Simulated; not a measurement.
Run report: SbB$_{2}$N, single-point calculation

- system: SbB$_{2}$N (I4/mmm, 4 atoms in the cell)
- method: DFT, PBE, plane waves, PAW, no spin polarisation

The structure was made by a generator, so it may or may not be a known phase.

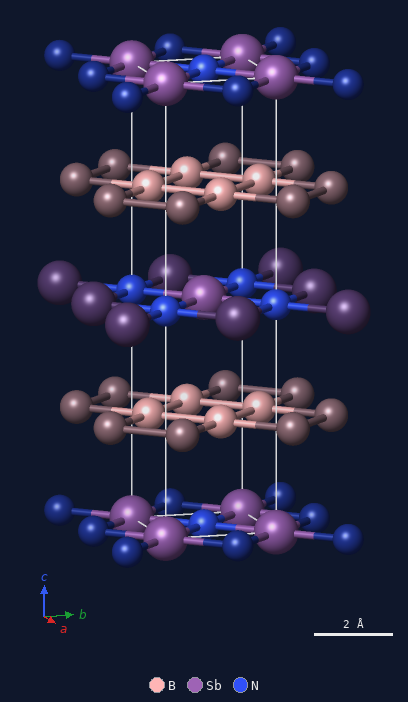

The input geometry (ball-and-stick view of the cell 2 times as large as that of the calculation, set on its symmetry axes, seen slightly off an axis; neighbours outside the cell are drawn fainter).

Input
```yaml
crystal:
  lattice:
    - [-1.4977229664, 1.4977229664, 6.0093928598]
    - [1.4977229664, -1.4977229664, 6.0093928598]
    - [1.4977229664, 1.4977229664, -6.0093928598]
  atoms:
    - { symbol: B, position: [0.75, 0.25, 0.5] }
    - { symbol: B, position: [0.25, 0.75, 0.5] }
    - { symbol: Sb, position: [0.0, 0.0, 0.0] }
    - { symbol: "N", position: [0.5, 0.5, 0.0] }
basis:
  ecutwfc: 420
kpoints:
  mp_grid: { grid: [22, 22, 22] }
hamiltonian:
  xc: pbe
scf:
  occupations: { method: gaussian, width: 0.1 }
  mixing: { preconditioner: resta }
  eigensolver: { kind: davidson }
output:
  forces: true
  eigenvalues: true
  stress: true
```

Machine: 1 thread of Arm Neoverse V2, 24 GiB of memory available, shared host.

Launch command:
```bash
dft run input.yaml --threads 1 --pin off --max-ram 2560MiB --backend cpu --events-out ev --progress --plain --runs-dir out
```

Output
```
basis.fft_grid_basis auto: the FFT boxes are laid along the combinations [[1, 0, 1], [0, 1, 1], [0, 0, 1]] of the cell's own vectors, 2.995, 2.995 and 6.372 Å long. The dense box has 24×24×45 points. Along the cell's own vectors, as sized, it would have 45×45×45, 3.52 times as many. Of the 16 symmetry operations that the crystal satisfies within crystal.symmetry.tolerance (time reversal apart; of a slab, those that keep its plane) the dense box along the cell's own vectors carries 16, and the one as laid loses 12 of those. basis.fft_grid_basis: typed keeps the cell's own vectors: state it where this run's energies or levels are differenced outside the engine with another run's, or held beside a run that keeps those vectors.
Engine: dft, aarch64-unknown-linux-gnu
Pseudopotentials: kind: paw
Pseudopotential: B, paw, valence charge 3, recommended cutoff 420 eV (normal), B.paw
Pseudopotential: Sb, paw, valence charge 15, recommended cutoff 420 eV (normal), Sb.paw
Pseudopotential: N, paw, valence charge 5, recommended cutoff 420 eV (normal), N.paw
Functional definition: PBE
  parameter kappa = 0.804
  parameter beta = 0.06672455060314922
  exchange = pbe_x(kappa = kappa, mu = beta*pi^2/3)
  correlation = pbe_c(beta = beta)
Crystal: 4 atoms, lattice volume = 53.920 Å³
Basis set: ecut = 420 eV, 1025 PW (Γ), FFT grids on a1+a3, a2+a3, a3, exchange–correlation on 48×48×90 points (8 copies of the dense FFT grid, shifted against one another)
Bands: 17, of which v1, the nominal top of the filled ones, is band 13 counted from 1 (12 counted from 0)
Symmetry: 16 space group operations
Space group: I4/mmm (ITA 139), of the structure as read, at distance tolerance 3.8e-5 Å
k-points: 834 of 10648
Non-local potential: B, projectors of the file, l = 0: 2, l = 1: 2, l = 2: 1
Non-local potential: Sb, projectors of the file, l = 0: 2, l = 1: 2, l = 2: 2, l = 3: 2
Non-local potential: N, projectors of the file, l = 0: 2, l = 1: 2, l = 2: 1
PAW form: soft (Blöchl's): semilocal exchange-correlation on the pseudo side does not see the compensation charge
PAW one-centre angular grid: B, 110 points (default); XC on 64 Gauss nodes
PAW one-centre angular grid: Sb, 590 points (default); XC on 64 Gauss nodes
PAW one-centre angular grid: N, 110 points (default); XC on 64 Gauss nodes
Initial density: superposition of atomic densities (neutral atoms: chi_scale 0, normalization atom), corrected by the library's trained network
Initial wavefunctions: pseudopotential atomic-orbital guess
Functional: x = pbe(κ = 0.804, μ = 0.2195149727645171), c = pbe(β = 0.06672455060314922)
SCF iter   1: F=—  HF=-7172.933811 eV  |F-HF|=—  |Δ(HF+E_count)|=         —  Δρ=1.35e-2  dr2=2.73e-1  ethr=1.77e-3  ⟨swp⟩=5.4  Hψ=60469  notcnv=0
preconditioner: resta → none: no Penn estimate of ε∞ (the spectrum reads as a metal's), so the residual is mixed unfiltered; type scf.mixing.eps_inf to filter at a value of your own  [metal: Δε(μ)=0.003 eV  Ē_g=8.778 eV  σ=0.100 eV  W_gap=0.02  ℏωp=20.2 eV]
SCF iter   2: F=—  HF=-7173.172483 eV  |F-HF|=—  |Δ(HF+E_count)|=   2.39e-1  Δρ=3.36e-2  dr2=2.51e0  ethr=1.05e-3  ⟨swp⟩=5.0  Hψ=40858  notcnv=0  defer=320  recentre
iter 3 solved again at ethr=7.16e-5 eV; its pass at ethr=1.05e-3 eV (dr2=1.86e-2 eV) is discarded
SCF iter   3: F=—  HF=-7172.902322 eV  |F-HF|=—  |Δ(HF+E_count)|=   2.70e-1  Δρ=6.16e-3  dr2=1.87e-2  ethr=7.16e-5  ⟨swp⟩=2.3  Hψ=64159  notcnv=0  defer=142
SCF iter   4: F=—  HF=-7172.900669 eV  |F-HF|=—  |Δ(HF+E_count)|=   1.65e-3  Δρ=1.24e-3  dr2=1.73e-3  ethr=7.16e-5  ⟨swp⟩=3.1  Hψ=26865  notcnv=0  defer=80
SCF iter   5: F=—  HF=-7172.900419 eV  |F-HF|=—  |Δ(HF+E_count)|=   2.50e-4  Δρ=4.09e-4  dr2=2.48e-4  ethr=6.66e-6  ⟨swp⟩=2.5  Hψ=25930  notcnv=0  defer=18
SCF iter   6: F=—  HF=-7172.900388 eV  |F-HF|=—  |Δ(HF+E_count)|=   3.07e-5  Δρ=1.11e-4  dr2=9.31e-6  ethr=9.55e-7  ⟨swp⟩=2.9  Hψ=26506  notcnv=0  defer=15
SCF iter   7: F=—  HF=-7172.900396 eV  |F-HF|=—  |Δ(HF+E_count)|=   8.00e-6  Δρ=4.02e-5  dr2=8.62e-7  ethr=3.58e-8  ⟨swp⟩=3.6  Hψ=30150  notcnv=0  defer=11
SCF iter   8: F=—  HF=-7172.900396 eV  |F-HF|=—  |Δ(HF+E_count)|=   8.31e-8  Δρ=2.34e-5  dr2=3.30e-7  ethr=3.32e-9  ⟨swp⟩=3.8  Hψ=31581  notcnv=0  defer=6
SCF iter   9: F=-7172.900396 eV  HF=-7172.900396 eV  |F-HF|=3.19e-8  |Δ(HF+E_count)|=   9.00e-8  Δρ=8.17e-6  dr2=3.73e-8  ethr=1.27e-9  ⟨swp⟩=3.0  Hψ=26996  notcnv=0
the search or the solves at the SCF's close seem to have found levels that the self-consistency loop had missed (the run counts 1). By its estimate they hold under 1e-12 electrons; where the run keeps them, the occupations were computed again with them
SCF 1 converged in 9 iterations: F = -7172.900396 eV  dr2 = 3.73e-8
  Residual-converged pass: ⟨swp⟩=3.9  Hψ=37407  notcnv=0  max |occ|·‖R‖ = 6.6e-6 eV (tolerance 6.7e-6 eV)  dr2=3.28e-8  dr2_onsite=1.89e-9  max |Δocc| = 1.9e-8
  greatest PAW one-centre occupation: 0.997 electrons in one spin orbital (limit 2), on the Sb atom at site 2 (counted from 0), in its partial waves of l = 2
SCF converged after 9 iterations
Free energy (F): -7172.900396 eV
Harris-Foulkes:  -7172.900396 eV  (|F-HF|=3.19e-8)
Internal energy: -7172.891498 eV  (E = F + TS)
E sigma→0 (E₀):  -7172.895947 eV
Entropy (-TS):   -0.008899 eV (-2.225 meV/atom)
Fermi energy:    9.212642 eV
--- Per-component energies (eV) ---
  E_band       = -161.719569
  E_kinetic    = 416.174932
  E_local      = -2425.871422  (includes V_loc(G=0)·N_el)
  E_nonlocal   = 437.913932
  E_hartree    = 1086.301297
  E_xc         = -256.907112
  E_vxc        = -241.340309  (∫ρ·V_xc dr)
  E_paw        = -4860.979374  (= ΣΔE_a)
  E_vpaw       = -521.200405  (= ΣTr[D̂ρ^β])
  E_aug_tail   = 0.000086  (compensation charges beyond the density's cutoff)
  E_ewald      = -1569.523838
  E_smearing   = -0.008899  (= −TS)
  E_closure    = -0.000000  (closes the sum)
  Σ components = -7172.900396   (vs F -7172.900396, Δ=0.00e0)
--- Forces (eV/Å), atoms counted from 1 ---
  atom   1  B      0.00000000     0.00000000     0.00000000
  atom   2  B      0.00000000    -0.00000000     0.00000000
  atom   3  Sb     0.00000000     0.00000000     0.00000000
  atom   4  N     -0.00000000     0.00000000     0.00000000
  max |Σ_I F_I| component: 7.89e-31 eV/Å
--- Stress (GPa, compression-positive) ---
       -0.008333       0.000000       0.000000
        0.000000      -0.008333       0.000000
        0.000000       0.000000       0.033535
  P = ⅓ Tr σ = 0.0056 GPa (0.056 kbar)
--- Band table (eV; the first three rows and the last of 834) ---
  k-point 0: bands = ["-20.9862", "-20.8592", "-20.7187", "-20.6709", "-20.6709", "-9.0919", "-0.9829", "2.3337", "4.2799", "4.2799", "5.4080", "8.3202", "9.4577", "9.4577", "13.5609", "13.7954", "14.7241"]
  k-point 1: bands = ["-20.9794", "-20.8543", "-20.7239", "-20.6725", "-20.6722", "-9.0401", "-0.9324", "2.4024", "3.6260", "4.1783", "6.1597", "8.3491", "9.2967", "9.3030", "13.5070", "14.0157", "14.6296"]
  k-point 2: bands = ["-20.9594", "-20.8403", "-20.7393", "-20.6772", "-20.6761", "-8.8840", "-0.7828", "2.6070", "2.7261", "3.8897", "7.3410", "8.3932", "8.9122", "8.9165", "13.3399", "14.3812", "14.5963"]
  k-point 833: bands = ["-20.9862", "-20.8591", "-20.7187", "-20.6709", "-20.6709", "-9.0808", "-1.3487", "3.9913", "4.2732", "4.2732", "4.4566", "7.7417", "9.4817", "9.4817", "12.3765", "13.5746", "15.5195"]
```

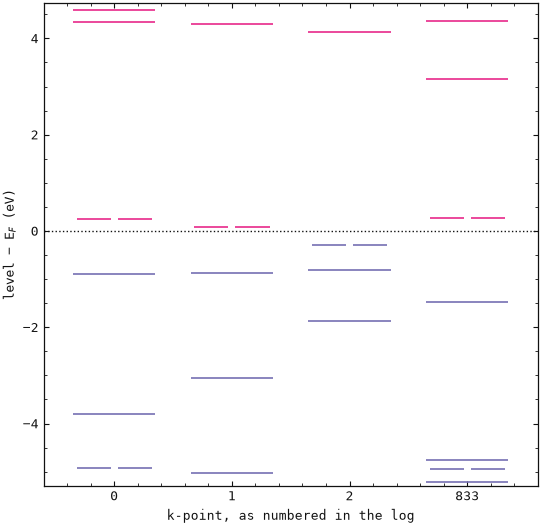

Kohn–Sham levels near the Fermi level (dotted) at the few k-points that the log prints; levels within 0.02 eV of each other stand side by side. The system is metallic on the full mesh.

Key numbers

```json
{"quantity": "outcome", "value": "converged"}
{"quantity": "space group (tolerance 0.01 Å)", "value": "I4/mmm (139)"}
{"quantity": "electrons treated", "value": "26"}
{"quantity": "free energy", "value": "−7172.9004 eV"}
{"quantity": "Fermi energy", "value": "9.213 eV"}
{"quantity": "gap on the k-point mesh", "value": "none (metallic)"}
{"quantity": "pressure", "value": "0.01 GPa"}
{"quantity": "largest force (length of the vector)", "value": "under 0.001 eV/Å"}
{"quantity": "wall time", "value": "51 s"}
{"quantity": "peak memory", "value": "0.66 GiB"}
```

Notes

Settings chosen away from the usual ones: scf.mixing.preconditioner set to resta; scf.eigensolver.kind set to davidson.
